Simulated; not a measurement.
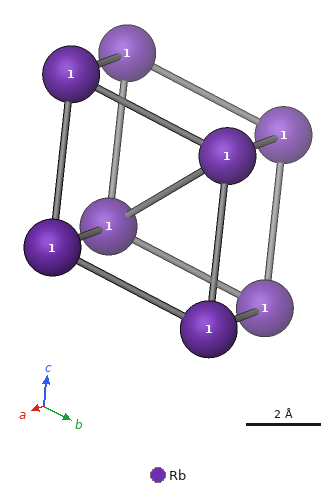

*The input geometry (ball-and-stick view of the cell of the calculation, seen slightly off an axis; atoms are numbered from 1 in the order of the input).*

## Field-gradient calculation, with input and output: Rb

Rb (1 atom in the cell), computed with DFT, PBE, PAW with the program's default frozen-core files, scalar-relativistic, no spin polarisation.

The structure derives from an entry of the Crystallography Open Database. It belongs to a series of runs on one base structure; here: k mesh [8, 8, 8], PAW files. Figures and captions count atoms from 1; the log counts them from 0 in places.

Input
```yaml
crystal:
  lattice:
    - [-2.806, 2.806, 2.806]
    - [2.806, -2.806, 2.806]
    - [2.806, 2.806, -2.806]
  atoms:
    - { symbol: Rb, position: [0.0, 0.0, 0.0] }
kpoints:
  mp_grid: { grid: [8, 8, 8] }
scf:
  occupations: { method: fermi_dirac, width: 0.05 }
hamiltonian:
  xc: pbe
  pseudopotentials: { kind: paw }
output:
  forces: true
  stress: true
  eigenvalues: true
  efg: { contact_densities: true }
```

Output
```
Rb: output.efg is read without spin–orbit coupling, which moves field gradients at and beside such atoms by some per cent and up to a factor of two; PAW files take it under magnetization.noncollinear and magnetization.spin_orbit
Engine: dft, aarch64-unknown-linux-gnu
Pseudopotentials: kind: paw
Pseudopotential: Rb, paw, valence charge 9, recommended cutoff 420 eV (normal), Rb.paw
Functional definition: PBE
  parameter kappa = 0.804
  parameter beta = 0.06672455060314922
  exchange = pbe_x(kappa = kappa, mu = beta*pi^2/3)
  correlation = pbe_c(beta = beta)
Crystal: 1 atoms, lattice volume = 88.374 Å³
Basis set: ecut = 420 eV, 1721 PW (Γ), exchange–correlation on 72×72×72 points (8 copies of the dense FFT grid, shifted against one another)
Bands: 9, of which v1, the nominal top of the filled ones, is band 5 counted from 1 (4 counted from 0)
Symmetry: 48 space group operations
Space group: Im-3m (ITA 229), of the structure as read, at distance tolerance 4.5e-5 Å
k-points: 29 of 512
Non-local potential: Rb, projectors of the file, l = 0: 3, l = 1: 2, l = 2: 2
PAW form: soft (Blöchl's): semilocal exchange-correlation on the pseudo side does not see the compensation charge
PAW one-centre angular grid: Rb, 110 points (default); XC on 64 Gauss nodes
Initial density: superposition of atomic densities (neutral atoms: chi_scale 0, normalization atom), corrected by the library's trained network
Initial wavefunctions: pseudopotential atomic-orbital guess
Functional: x = pbe(κ = 0.804, μ = 0.2195149727645171), c = pbe(β = 0.06672455060314922)
SCF iter   1: F=—  HF=-3267.347216 eV  |F-HF|=—  |Δ(HF+E_count)|=         —  Δρ=1.23e-4  dr2=8.27e-6  ethr=1.77e-3  ⟨swp⟩=7.1  Hψ=2173  notcnv=0
preconditioner: auto → Kerker (q_TF=auto, 1.864 Å⁻¹)  [metal: Δε(μ)=0.097 eV  Ē_g=3.599 eV  σ=0.050 eV  W_gap=0.45  n_scr=12 (ndim 8)  ℏωp=3.9 eV  f_vac=0.000  D(μ)=1.37/eV (n_scr^D=12)]
SCF iter   2: F=—  HF=-3267.347899 eV  |F-HF|=—  |Δ(HF+E_count)|=   6.83e-4  Δρ=7.63e-5  dr2=2.30e-6  ethr=9.19e-8  ⟨swp⟩=3.7  Hψ=814  notcnv=0
SCF iter   3: F=—  HF=-3267.347900 eV  |F-HF|=—  |Δ(HF+E_count)|=   5.06e-7  Δρ=3.47e-5  dr2=6.64e-7  ethr=2.56e-8  ⟨swp⟩=2.6  Hψ=396  notcnv=0
iter 4 did not close the SCF: its close was put off for the readings that it lacked (scf_convergence_deferred on its scf_iter line)
SCF iter   4: F=-3267.347901 eV  HF=-3267.347901 eV  |F-HF|=4.58e-8  |Δ(HF+E_count)|=   1.45e-6  Δρ=1.02e-5  dr2=8.17e-8  ethr=7.37e-9  ⟨swp⟩=2.7  Hψ=396  notcnv=0
iter 5 did not close the SCF: its close was put off for the readings that it lacked (scf_convergence_deferred on its scf_iter line)
SCF iter   5: F=-3267.347901 eV  HF=-3267.347901 eV  |F-HF|=1.91e-9  |Δ(HF+E_count)|=   6.57e-8  Δρ=4.15e-6  dr2=1.75e-8  ethr=9.07e-10  ⟨swp⟩=2.7  Hψ=396  notcnv=0
SCF iter   6: F=-3267.347901 eV  HF=-3267.347901 eV  |F-HF|=8.48e-10  |Δ(HF+E_count)|=   1.85e-9  Δρ=2.31e-6  dr2=5.69e-9  ethr=1.94e-10  ⟨swp⟩=2.7  Hψ=899  notcnv=0
SCF 1 converged in 6 iterations: F = -3267.347901 eV  dr2 = 5.69e-9
  greatest PAW one-centre occupation: 0.975 electrons in one spin orbital (limit 2), on the Rb atom at site 0 (counted from 0), in its partial waves of l = 0
```

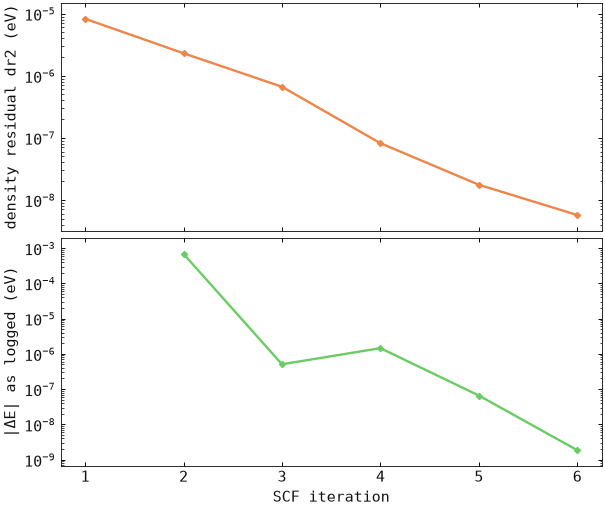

*Convergence of the self-consistent field: density residual dr2 and size of the energy change against the SCF iteration.*

The residual falls at every step.

```
SCF converged after 6 iterations
Free energy (F): -3267.347901 eV
Harris-Foulkes:  -3267.347901 eV  (|F-HF|=8.48e-10)
Internal energy: -3267.337183 eV  (E = F + TS)
E sigma→0 (E₀):  -3267.342542 eV
Entropy (-TS):   -0.010718 eV (-10.718 meV/atom)
Fermi energy:    2.088970 eV
--- Per-component energies (eV) ---
  E_band       = -117.714309
  E_kinetic    = 190.824383
  E_local      = -702.582320  (includes V_loc(G=0)·N_el)
  E_nonlocal   = 173.607240
  E_hartree    = 196.313659
  E_xc         = -129.295820
  E_vxc        = -135.212078  (∫ρ·V_xc dr)
  E_paw        = -2618.023872  (= ΣΔE_a)
  E_vpaw       = -36.977730  (= ΣTr[D̂ρ^β])
  E_aug_tail   = -0.000001  (compensation charges beyond the density's cutoff)
  E_ewald      = -378.180452
  E_smearing   = -0.010718  (= −TS)
  E_closure    = 0.000000  (closes the sum)
  Σ components = -3267.347901   (vs F -3267.347901, Δ=0.00e0)
--- Forces (eV/Å), atoms counted from 1 ---
  atom   1  Rb     0.00000000    -0.00000000     0.00000000
  max |Σ_I F_I| component: 6.57e-32 eV/Å
--- Stress (GPa, compression-positive) ---
        0.099874       0.000000       0.000000
        0.000000       0.099874       0.000000
        0.000000       0.000000       0.099874
  P = ⅓ Tr σ = 0.0999 GPa (0.999 kbar)
--- PAW observables at the nuclei: V_zz in 10²¹ V/m², potentials from the cell's mean, atoms counted from 1 ---
  atom   1  Rb V_zz =    -0.000000   η = 0.0000   by run symmetry: forbidden
            electrostatic potential = -5298.742910 V   contact ρ = 361982.277388 e/Å³
--- Band table (eV; the first three rows and the last of 29) ---
  k-point 0: bands = ["-26.8192", "-10.8586", "-10.8586", "-10.8586", "0.0560", "5.7719", "5.7719", "5.7719", "6.7255"]
  k-point 1: bands = ["-26.8184", "-10.8745", "-10.8638", "-10.8586", "0.2445", "5.4481", "5.5274", "5.9470", "6.4652"]
  k-point 2: bands = ["-26.8167", "-10.9123", "-10.8763", "-10.8587", "0.7818", "4.5450", "5.0940", "6.4596", "6.5464"]
  k-point 28: bands = ["-26.8105", "-10.9343", "-10.9343", "-10.9343", "3.3048", "3.3048", "5.3910", "5.3910", "5.3910"]
```

Key numbers

| quantity | value |
| --- | --- |
| outcome | converged |
| space group (tolerance 0.01 Å) | Im-3m (229) |
| electrons treated | 9 |
| free energy | −3267.3479 eV |
| Fermi energy | 2.089 eV |
| pressure | 0.10 GPa |
| field gradient V_zz (10²¹ V/m²) | zero at all sites |
| largest force (length of the vector) | under 0.001 eV/Å |
| hardware | 1 thread of an Arm (aarch64) CPU, shared host |
| wall time | 2.4 s |
| peak memory | 0.32 GiB |

Remarks

The program warns: the field gradients leave out spin–orbit coupling.
